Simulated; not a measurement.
## Geometry relaxation of CH$_{4}$OSn

System: CH$_{4}$OSn.
Method: RKS PBE0-D4/def2-TZVP.

Figures and captions count atoms from 1; the log counts them from 0 in places.

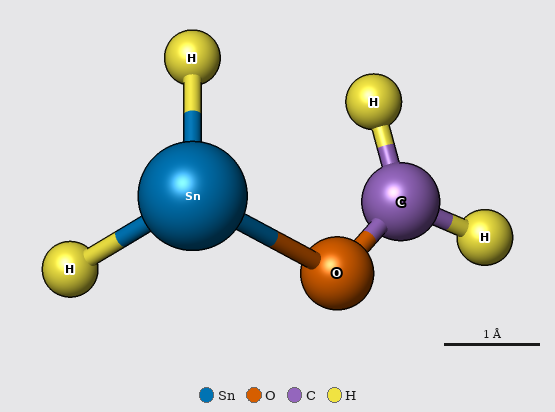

Figure 1. The structure as given in the input (ball-and-stick view, seen at a tilt). Sticks mark near contacts. Bond lengths as drawn: C–H 1.10 Å, C–O 1.21 Å, H–Sn 1.76 to 1.78 Å and O–Sn 2.33 Å.

Results in brief:

| quantity | value |
| --- | --- |
| outcome | converged |
| total energy | −8977.0799 eV |
| mean-field energy | −8976.9773 eV |
| dispersion energy | −0.1026 eV |
| SCF solution under orbital rotations | stable |
| largest force (length of the vector) at the end | 0.006 eV/Å |
| dipole moment | 3.76 D |
| hardware | 8 threads of AMD EPYC, 31 GiB of memory available, shared host |
| wall time | 5.5 s (CPU time 31 s) |
| peak memory | 0.49 GiB |

Input:
```yaml
crystal:
  periodic: [false, false, false]
  atoms:
    - {symbol: Sn, position_ang: [0.329164, -1.636782, 1.318811]}
    - {symbol: O, position_ang: [0.090850, -0.894263, -0.879433]}
    - {symbol: C, position_ang: [-0.629696, 0.044987, -1.150549]}
    - {symbol: H, position_ang: [-0.356033, -3.182560, 0.819592]}
    - {symbol: H, position_ang: [-1.276917, -0.891806, 1.546097]}
    - {symbol: H, position_ang: [-0.532598, 0.550027, -2.121177]}
    - {symbol: H, position_ang: [-1.418325, 0.378746, -0.463427]}
basis:
  gaussian: {orbitals: def2-TZVP}
hamiltonian: {xc: pbe0, dispersion: d4}
relax: {f_tol: 0.005, max_steps: 200}
```

Run as:
```bash
dft run in.yaml --threads 8 --pin off --events-out ev --progress --plain --max-ram 19148MiB
```

What the program printed:
```
Functional definition: PBE0
  name "PBE0"
  cite "Adamo & Barone, J. Chem. Phys. 110, 6158 (1999) doi:10.1063/1.478522"
  cite "Perdew, Burke & Ernzerhof, Phys. Rev. Lett. 77, 3865 (1996) doi:10.1103/PhysRevLett.77.3865"
  parent pbe
  parameter a = 0.25
  parameter kappa = 0.804
  parameter beta = 0.06672455060314922
  exchange = (1 - a)*pbe_x(kappa = kappa, mu = beta*pi^2/3) + a*exact_x
  correlation = pbe_c(beta = beta)
968 factors; their error is unknown
mean field evaluation 1: about -8974.0892 eV, gradient 3.8e1 eV
mean field evaluation 2: about -8969.3858 eV, gradient 6.4e1 eV
mean field evaluation 4: about -8976.8415 eV, gradient 3.1e0 eV
mean field evaluation 8: about -8976.8638 eV, gradient 5.5e-2 eV
mean field evaluation 16: about -8976.9440 eV, gradient 8.2e-5 eV
mean field -8976.94395214 eV, -329.8966054500 hartree, gradient 8.2e-5 eV, S^2 0.000000; 0 other end points of the search recorded, 0 dependent functions left out
the calculation of the forces begins
reference -8976.94398672 eV, -329.8966067207 hartree; 20, 20 occupied and 116, 116 virtual orbitals, 968 factors
relax step   1: F+E_penalty+E_count = -8977.04516495 eV  Δ(F+E_penalty+E_count) = +0.000e0 eV  max|allowed force component| = 4.881e-1 eV/Å  Δτ_max = 0.0000 Å  (27 SCF iters, accepted)
these checks for a lower state are left out or cut short: starts, cluster_reference, orbital_swaps, neighbouring_geometries, increment
968 factors; their error is unknown
mean field -8976.43510590 eV, -329.8779056957 hartree, gradient 1.3e-5 eV, S^2 0.000000; 0 other end points of the search recorded, 0 dependent functions left out
[... from here on the field's lines of each further geometry are left out, up to the last ...]
relax step   2: F+E_penalty+E_count = -8976.53644041 eV  Δ(F+E_penalty+E_count) = +5.087e-1 eV  max|allowed force component| = 3.482e0 eV/Å  Δτ_max = 0.1985 Å  (38 SCF iters, rejected (line search))
relax step   3: F+E_penalty+E_count = -8976.96039300 eV  Δ(F+E_penalty+E_count) = +8.477e-2 eV  max|allowed force component| = 1.573e0 eV/Å  Δτ_max = 0.0968 Å  (33 SCF iters, rejected (line search))
relax step   4: F+E_penalty+E_count = -8977.06068509 eV  Δ(F+E_penalty+E_count) = -1.552e-2 eV  max|allowed force component| = 4.134e-1 eV/Å  Δτ_max = 0.0483 Å  (34 SCF iters, accepted)
relax step   5: F+E_penalty+E_count = -8977.06976996 eV  Δ(F+E_penalty+E_count) = -9.085e-3 eV  max|allowed force component| = 4.689e-1 eV/Å  Δτ_max = 0.0996 Å  (31 SCF iters, accepted)
relax step   6: F+E_penalty+E_count = -8977.07171326 eV  Δ(F+E_penalty+E_count) = -1.943e-3 eV  max|allowed force component| = 3.625e-1 eV/Å  Δτ_max = 0.1499 Å  (32 SCF iters, accepted)
relax step   7: F+E_penalty+E_count = -8977.07664711 eV  Δ(F+E_penalty+E_count) = -4.934e-3 eV  max|allowed force component| = 8.928e-2 eV/Å  Δτ_max = 0.0651 Å  (32 SCF iters, accepted)
relax step   8: F+E_penalty+E_count = -8977.07907319 eV  Δ(F+E_penalty+E_count) = -2.426e-3 eV  max|allowed force component| = 8.447e-2 eV/Å  Δτ_max = 0.0325 Å  (32 SCF iters, accepted)
relax step   9: F+E_penalty+E_count = -8977.07955578 eV  Δ(F+E_penalty+E_count) = -4.826e-4 eV  max|allowed force component| = 5.971e-2 eV/Å  Δτ_max = 0.0242 Å  (32 SCF iters, accepted)
relax step  10: F+E_penalty+E_count = -8977.07962481 eV  Δ(F+E_penalty+E_count) = -6.903e-5 eV  max|allowed force component| = 5.048e-2 eV/Å  Δτ_max = 0.0036 Å  (34 SCF iters, accepted)
relax step  11: F+E_penalty+E_count = -8977.07980733 eV  Δ(F+E_penalty+E_count) = -1.825e-4 eV  max|allowed force component| = 1.714e-2 eV/Å  Δτ_max = 0.0098 Å  (33 SCF iters, accepted)
relax step  12: F+E_penalty+E_count = -8977.07877092 eV  Δ(F+E_penalty+E_count) = +1.036e-3 eV  max|allowed force component| = 1.561e-1 eV/Å  Δτ_max = 0.0102 Å  (33 SCF iters, rejected (line search))
the calculation of the forces begins
reference -8976.97734153 eV, -329.8978324876 hartree; 20, 20 occupied and 116, 116 virtual orbitals, 968 factors
relax step  13: F+E_penalty+E_count = -8977.07986061 eV  Δ(F+E_penalty+E_count) = -5.327e-5 eV  max|allowed force component| = 4.955e-3 eV/Å  Δτ_max = 0.0051 Å  (33 SCF iters, accepted)
968 factors; their error is unknown
mean field evaluation 128: about -8976.9773 eV, gradient 3.0e-5 eV
```

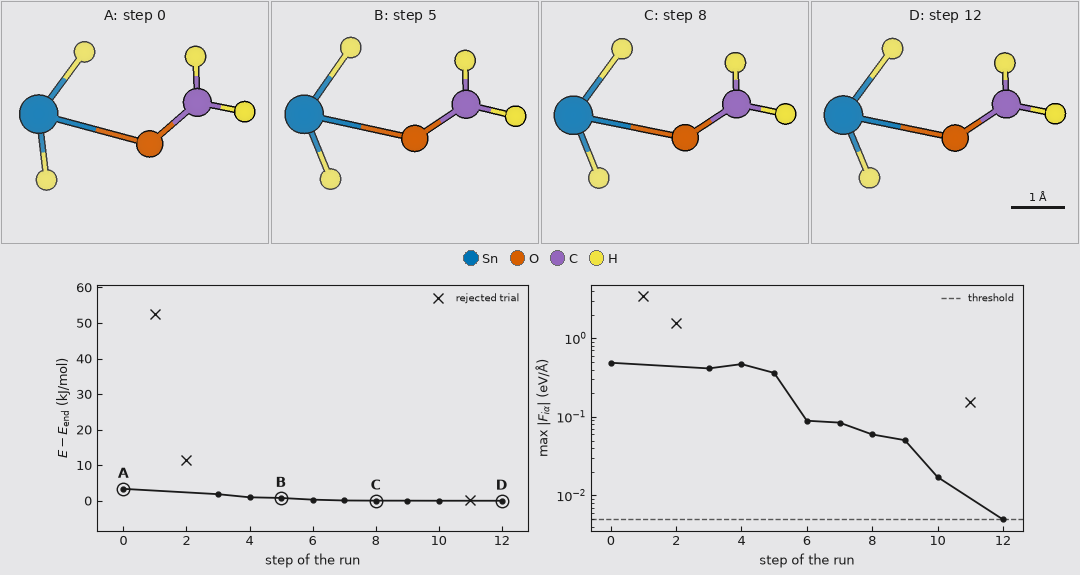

Figure 2. Frames of the relaxation (ball-and-stick view, seen at a tilt) above the curves, on which the letters mark them (the first geometry is step 0 here and step 1 in the log).

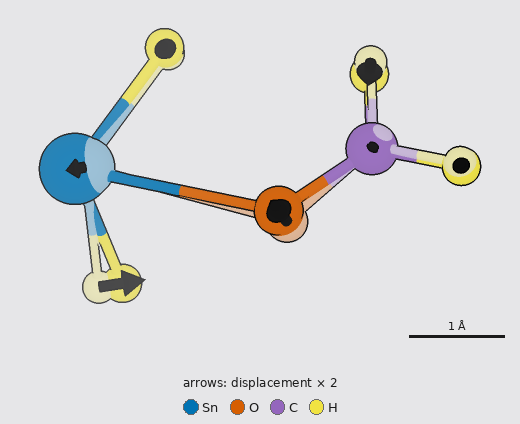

Figure 3. Start (faint) and end (solid) with the displacements as black arrows, magnified 2 times (ball-and-stick view, seen at a tilt). The two geometries are laid on each other by the best rigid fit. The largest move after the best rigid fit is that of H4, 0.25 Å. Largest moves by element: H 0.25 Å, O 0.24 Å, Sn 0.11 Å, C 0.05 Å. Among the contacts that change: Sn1–O2 2.332 → 2.403 Å, Sn1–H4 1.763 → 1.774 Å, O2–C3 1.214 → 1.207 Å, Sn1–H5 1.785 → 1.790 Å. Among the angles that change: O2–Sn1–H4 88.4° → 84.5°, O2–Sn1–H5 84.0° → 81.4°. Over 12 geometry steps the energy falls by 3.35 kJ/mol. Largest force component: 0.49 eV/Å at the start, 0.005 eV/Å at the end. The line search rejected the trial steps at points 1, 2, 11 (counted from 0) and went back. (Atoms are counted from 1 in the order of the input.)

```
mean field -8976.97730759 eV, -329.8978312403 hartree, gradient 8.4e-6 eV, S^2 0.000000; 1 other end points of the search recorded, 0 dependent functions left out
the calculation of the forces begins
reference -8976.97734153 eV, -329.8978324876 hartree; 20, 20 occupied and 116, 116 virtual orbitals, 968 factors
Total energy: -8977.07989455 eV, -329.9016012414 hartree
Atom 0 at     0.350653    -1.707184     1.401198 Å, force    -0.000297    -0.001361     0.000210 eV/Å
Atom 1 at     0.256148    -0.741395    -0.796752 Å, force     0.002191     0.002991     0.003186 eV/Å
Atom 2 at    -0.632915    -0.002529    -1.144639 Å, force    -0.002589    -0.002747    -0.004955 eV/Å
Atom 3 at    -0.505833    -3.069056     0.653213 Å, force    -0.000429    -0.000305    -0.000584 eV/Å
Atom 4 at    -1.178464    -0.792694     1.577374 Å, force     0.000492     0.000495    -0.000006 eV/Å
Atom 5 at    -0.590724     0.480888    -2.133048 Å, force    -0.000274    -0.000387     0.000356 eV/Å
Atom 6 at    -1.492421     0.200320    -0.487431 Å, force     0.000906     0.001315     0.001793 eV/Å
Dipole moment:    -0.239281     0.528696    -0.526760 e Å
```

Trajectory as extended XYZ (Å, eV, eV/Å), 13 frames, from step=1 to step=13:
```
7
Properties=species:S:1:pos:R:3:forces:R:3 step=1 energy=-8977.04516
Sn    0.3292   -1.6368    1.3188    0.1429  -0.0852   0.2256
O     0.0909   -0.8943   -0.8794   -0.1643   0.4881  -0.0517
C    -0.6297    0.0450   -1.1505   -0.0188  -0.4755  -0.2065
H    -0.3560   -3.1826    0.8196   -0.0664  -0.0369  -0.0533
H    -1.2769   -0.8918    1.5461   -0.0224   0.0196  -0.0331
H    -0.5326    0.5500   -2.1212    0.0793   0.0336  -0.0202
H    -1.4183    0.3787   -0.4634    0.0497   0.0564   0.1391
7
Properties=species:S:1:pos:R:3:forces:R:3 step=2 energy=-8976.53644 accepted=F
Sn    0.3474   -1.6509    1.3570   -0.0949   0.0179  -0.0068
O     0.1430   -0.8358   -0.8493   -2.0401   0.2177  -1.0355
C    -0.7613   -0.0759   -1.2371    3.4816   1.9365   2.1372
H    -0.3739   -3.1771    0.8079    0.0426   0.0489  -0.0381
H    -1.2703   -0.8983    1.5339    0.0684   0.0241   0.0191
H    -0.5009    0.5828   -2.1121   -0.8762  -1.0985  -0.1802
H    -1.3775    0.4235   -0.4305   -0.5815  -1.1466  -0.8957
7
Properties=species:S:1:pos:R:3:forces:R:3 step=3 energy=-8976.96039 accepted=F
Sn    0.3414   -1.6475    1.3448   -0.0212  -0.0379   0.0896
O     0.1181   -0.8619   -0.8641   -0.8658   0.2008  -0.4548
C    -0.6944   -0.0125   -1.1938    1.5729   0.7180   0.8976
H    -0.3669   -3.1819    0.8118   -0.0055   0.0325  -0.0341
H    -1.2730   -0.8933    1.5388    0.0477   0.0050  -0.0087
H    -0.5197    0.5647   -2.1192   -0.3918  -0.4533  -0.1935
H    -1.3991    0.4006   -0.4483   -0.3364  -0.4651  -0.2961
7
Properties=species:S:1:pos:R:3:forces:R:3 step=4 energy=-8977.06069
Sn    0.3353   -1.6492    1.3420    0.0529  -0.0643   0.1689
O     0.1200   -0.8622   -0.8581   -0.2762   0.4134  -0.1582
C    -0.6362    0.0408   -1.1541    0.2271  -0.3426   0.0098
H    -0.3709   -3.1777    0.8012   -0.0252   0.0013  -0.0509
H    -1.2763   -0.8979    1.5313    0.0077   0.0215  -0.0057
H    -0.5613    0.5206   -2.1403    0.0265  -0.0206  -0.0241
H    -1.4041    0.3940   -0.4521   -0.0129  -0.0088   0.0602
7
Properties=species:S:1:pos:R:3:forces:R:3 step=5 energy=-8977.06977
Sn    0.3386   -1.6758    1.4038   -0.0858  -0.0608  -0.0610
O     0.1762   -0.8144   -0.8192   -0.3771   0.4689  -0.2439
C    -0.6359    0.0283   -1.1463    0.4070  -0.3704   0.1056
H    -0.4034   -3.1406    0.7146    0.0272   0.0759   0.0399
H    -1.2567   -0.8664    1.5163    0.0277  -0.0100   0.0477
H    -0.6108    0.4610   -2.1624    0.0273  -0.0872   0.1255
H    -1.4015    0.3762   -0.4369   -0.0262  -0.0163  -0.0137
7
Properties=species:S:1:pos:R:3:forces:R:3 step=6 energy=-8977.07171
Sn    0.3383   -1.6923    1.3962    0.0610   0.0259   0.1231
O     0.2346   -0.7668   -0.7888    0.1722  -0.1221   0.0657
C    -0.6269   -0.0055   -1.1445   -0.3625   0.3487  -0.2081
H    -0.4656   -3.0530    0.6101   -0.0669  -0.0735   0.0005
H    -1.2147   -0.8211    1.6328    0.0471  -0.0255  -0.0823
H    -0.5933    0.4386   -2.1590    0.0159  -0.0878   0.1875
H    -1.4657    0.2684   -0.4768    0.1332  -0.0656  -0.0864
7
Properties=species:S:1:pos:R:3:forces:R:3 step=7 energy=-8977.07665
Sn    0.3654   -1.7095    1.4002   -0.0799  -0.0056  -0.0140
O     0.2161   -0.7583   -0.7822    0.0836  -0.0182  -0.0130
C    -0.6422    0.0056   -1.1493   -0.0212   0.0636  -0.0893
H    -0.4880   -3.0785    0.6590    0.0189  -0.0020   0.0201
H    -1.1742   -0.8165    1.5985    0.0098   0.0020   0.0202
H    -0.5596    0.4823   -2.1403   -0.0388  -0.0178   0.0455
H    -1.5112    0.2430   -0.5160    0.0276  -0.0219   0.0306
7
Properties=species:S:1:pos:R:3:forces:R:3 step=8 energy=-8977.07907
Sn    0.3548   -1.7078    1.4051   -0.0218   0.0033  -0.0362
O     0.2371   -0.7520   -0.8062    0.0845  -0.0651   0.0699
C    -0.6355    0.0049   -1.1522   -0.0473   0.0590  -0.0602
H    -0.4936   -3.0820    0.6701    0.0049   0.0011   0.0040
H    -1.1835   -0.8109    1.5908    0.0061   0.0063  -0.0060
H    -0.5799    0.4917   -2.1387   -0.0152  -0.0038   0.0025
H    -1.4931    0.2245   -0.4989   -0.0111  -0.0007   0.0260
7
Properties=species:S:1:pos:R:3:forces:R:3 step=9 energy=-8977.07956
Sn    0.3520   -1.7103    1.3990    0.0095   0.0116   0.0231
O     0.2524   -0.7375   -0.7941   -0.0314   0.0190  -0.0449
C    -0.6334    0.0028   -1.1491    0.0098  -0.0242   0.0597
H    -0.5029   -3.0781    0.6621   -0.0048  -0.0007  -0.0174
H    -1.1797   -0.8030    1.5854   -0.0023   0.0045  -0.0059
H    -0.5894    0.4803   -2.1401    0.0103  -0.0045  -0.0031
H    -1.4926    0.2142   -0.4932    0.0090  -0.0058  -0.0115
7
Properties=species:S:1:pos:R:3:forces:R:3 step=10 energy=-8977.07963
Sn    0.3519   -1.7098    1.3989    0.0072   0.0091   0.0218
O     0.2538   -0.7374   -0.7944   -0.0296   0.0178  -0.0426
C    -0.6332    0.0018   -1.1482    0.0118  -0.0212   0.0505
H    -0.5040   -3.0770    0.6616   -0.0030   0.0004  -0.0160
H    -1.1794   -0.8010    1.5824   -0.0017   0.0041  -0.0037
H    -0.5903    0.4806   -2.1387    0.0103  -0.0057  -0.0013
H    -1.4923    0.2111   -0.4917    0.0050  -0.0045  -0.0086
7
Properties=species:S:1:pos:R:3:forces:R:3 step=11 energy=-8977.07981
Sn    0.3509   -1.7063    1.4017   -0.0040  -0.0031  -0.0078
O     0.2533   -0.7450   -0.7990    0.0059   0.0105   0.0096
C    -0.6329   -0.0017   -1.1449   -0.0073  -0.0119  -0.0171
H    -0.5038   -3.0705    0.6558    0.0007  -0.0006   0.0021
H    -1.1795   -0.7939    1.5766    0.0008   0.0012   0.0011
H    -0.5895    0.4836   -2.1324    0.0026  -0.0012   0.0038
H    -1.4921    0.2021   -0.4879    0.0013   0.0050   0.0084
7
Properties=species:S:1:pos:R:3:forces:R:3 step=12 energy=-8977.07877 accepted=F
Sn    0.3501   -1.7048    1.4024   -0.0042  -0.0054  -0.0098
O     0.2560   -0.7447   -0.7988   -0.0209  -0.0446  -0.0100
C    -0.6369   -0.0108   -1.1470    0.0893   0.1561   0.0510
H    -0.5042   -3.0670    0.6520    0.0010  -0.0011   0.0065
H    -1.1799   -0.7905    1.5742    0.0021  -0.0003   0.0015
H    -0.5890    0.4857   -2.1290   -0.0316  -0.0551  -0.0198
H    -1.4896    0.2005   -0.4838   -0.0356  -0.0497  -0.0193
7
Properties=species:S:1:pos:R:3:forces:R:3 step=13 energy=-8977.07986
Sn    0.3507   -1.7072    1.4012   -0.0003  -0.0014   0.0002
O     0.2561   -0.7414   -0.7968    0.0022   0.0030   0.0032
C    -0.6329   -0.0025   -1.1446   -0.0026  -0.0027  -0.0050
H    -0.5058   -3.0691    0.6532   -0.0004  -0.0003  -0.0006
H    -1.1785   -0.7927    1.5774    0.0005   0.0005   0.0000
H    -0.5907    0.4809   -2.1330   -0.0003  -0.0004   0.0004
H    -1.4924    0.2003   -0.4874    0.0009   0.0013   0.0018
```

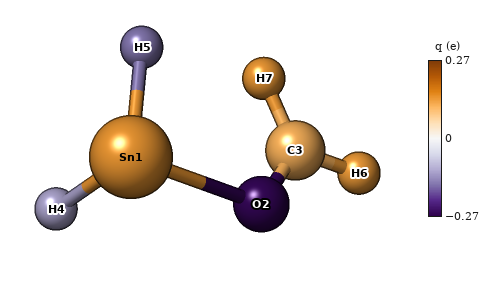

Figure 4. Mulliken charges, as the colour of each atom (ball-and-stick view, seen at a tilt; atoms are numbered from 1 in the order of the input; Mulliken charges depend strongly on the basis). By element: Sn +0.14, O −0.26, C +0.11 and H −0.16 to +0.14 e.
